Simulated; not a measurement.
# Charge states of H_i in Al₂ZnS₄

An H interstitial, placed at a bond centre next to S (H_i) in Al₂ZnS₄ (Fd3̄m), in a supercell of 56 atoms. The energies are LDA results of an electronic-structure code, at geometries from PBEsol. Formation energies are given with chemical potentials of the pure elements. Each straight piece belongs to one charge state, whose charge is the slope; dots mark the transition levels.

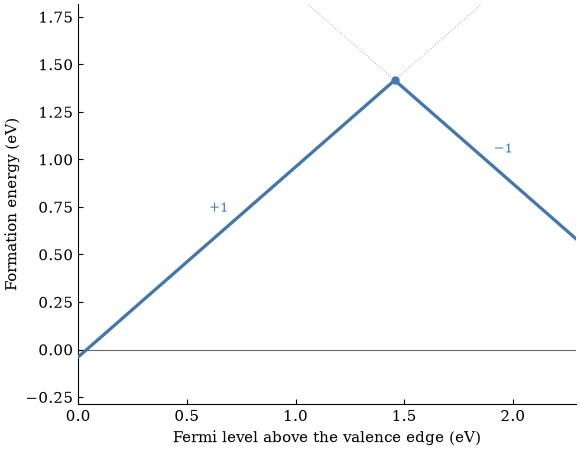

**Where is the level ε(+1/−1)?** 1.46 eV above the valence edge, which is 0.83 eV below the conduction edge.

Charge states from +1 to −1 were run. Only this site was run; in some charge states another one may be lower. Charged states carry corrections for the periodic images and the potential's zero, of up to 0.18 eV. LDA gives a gap of 2.29 eV, probably less than the measured one, and it can misplace deep levels by several tenths of an eV. H is taken from the pure element. If one of its compounds is more stable under these conditions, the defect costs more, by the same amount in every charge state. Whether Al₂ZnS₄ takes this structure at room conditions isn't tested here.

Values given without a source come from calculations.

Wall times in the study that this comes from, which may hold more runs than are used here, all on 4 threads of Arm Neoverse V1, shared host:

| run | level | formula | atoms | charge | k-mesh | cutoff | wall time |
| --- | --- | --- | --- | --- | --- | --- | --- |
| SCF | LDA | Al16Zn8HS32 | 57 | -1 | 1×1×1 | 420 eV | 24 s |
| SCF and fields at the nuclei | LDA, spin-polarised | Al16Zn8HS32 | 57 | 0 | 1×1×1 | 420 eV | 53 s |
| SCF | LDA | Al16Zn8HS32 | 57 | +1 | 1×1×1 | 420 eV | 23 s |
| SCF | LDA | Al2ZnS4 | 56 | 0 | 1×1×1 | 420 eV | 18 s |
| SCF and bands | LDA | Al2ZnS4 | 14 | 0 | 5×5×5 | 420 eV | 32 s |
| place-levels (post-processing) | LDA | Al16Zn8HS32 | 57 | 0 | – | – | 0.23 s |

Each time is that of one step. Some steps read the files of earlier runs, which need not all be listed here.
